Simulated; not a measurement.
The Im polarisability per area against photon energy computed for CrBr2 (model structure).

Computed with an electronic-structure code: DFT, PBE+U, plane-wave PAW, default files, scalar-relativistic, independent-particle optical response without local fields. Settings: response mesh 14×14×1, line width 0.1 eV, scissors 0.5 eV, cutoff 420 eV, Gaussian occupations, smearing width 0.02 eV, geometry relaxed, collinear spin, starting moments 0 0 3 μB. The run is spin-polarised, with a total moment of 4.00 μB a cell (absolute 4.25). Values taken over the cell's volume include its vacuum. The program's warnings: optics gap not shown off mesh and structure snapped to symmetry. Excitons and phonon-assisted transitions are missing, and so are local fields.

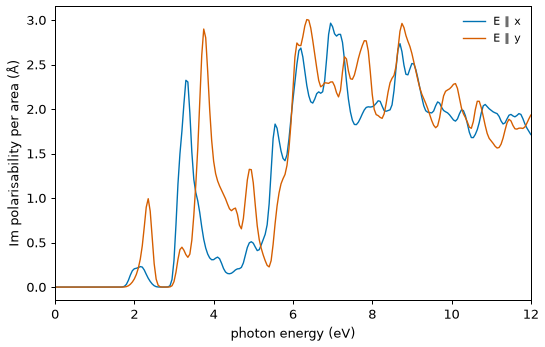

Im polarisability per area against photon energy.

Question: What are the main numbers here, and why do they look so?

Light drives vertical transitions, so the absorption sets in only above the least direct gap, 1.86 eV, apart from the broadening. Distinct peaks of the Im polarisability per area (E ∥ x) stand at 3.30, 6.20, 6.95, 8.70 and 10.85 eV; the one at 6.95 eV is strongest. It passes 3 % of its top at 1.9 eV.

The Im polarisability per area has structure finer than the step of the table below, so its rows give means over 0.5 eV, whole bins alone (the curve runs from 0 to 12 eV). Peaks (eV: height): E ∥ x 3.30: 2.32, 5.55: 1.83, 6.20: 2.69, 6.95: 2.97, 8.70: 2.74, 10.85: 2.05; E ∥ y 2.35: 0.993, 3.75: 2.90, 4.90: 1.32, 6.35: 3.01, 7.80: 2.77, 8.75: 2.96, 10.10: 2.29.

Table of Im polarisability per area by photon energy; means over each step:

```csv
photon energy (eV),E ∥ x (Å),E ∥ y (Å)
1.0,0,0
1.5,6.1e-4,9.1e-5
2.0,0.162,0.167
2.5,0.0459,0.401
3.0,0.654,0.163
3.5,1.42,1.14
4.0,0.337,1.70
4.5,0.186,0.850
5.0,0.446,0.915
5.5,1.30,0.617
6.0,2.07,2.10
6.5,2.20,2.68
7.0,2.74,2.26
7.5,2.06,2.49
8.0,2.04,2.29
8.5,2.24,2.37
9.0,2.42,2.59
9.5,2.01,1.94
10.0,1.93,2.20
10.5,1.82,1.93
11.0,1.98,1.69
11.5,1.91,1.79
```

Measured cost: 53 s on 4 threads of Intel Xeon Platinum 8488C (Sapphire Rapids), shared host (SCF and optical response, PBE+U, spin-polarised, CrBr2, 3 atoms, k-mesh 8×8×1, cutoff 420 eV, dense mesh 14×14×1).

[Logs are printed without paths, hosts, clocks, repeated set-up lines and the standing remarks that a program may print on its own settings, such as how far it seeks lower states.]

[Hosts, paths, dates, database ids (printed as entryN), source tags and the programs' standing remarks are cut or masked in the printed files.]
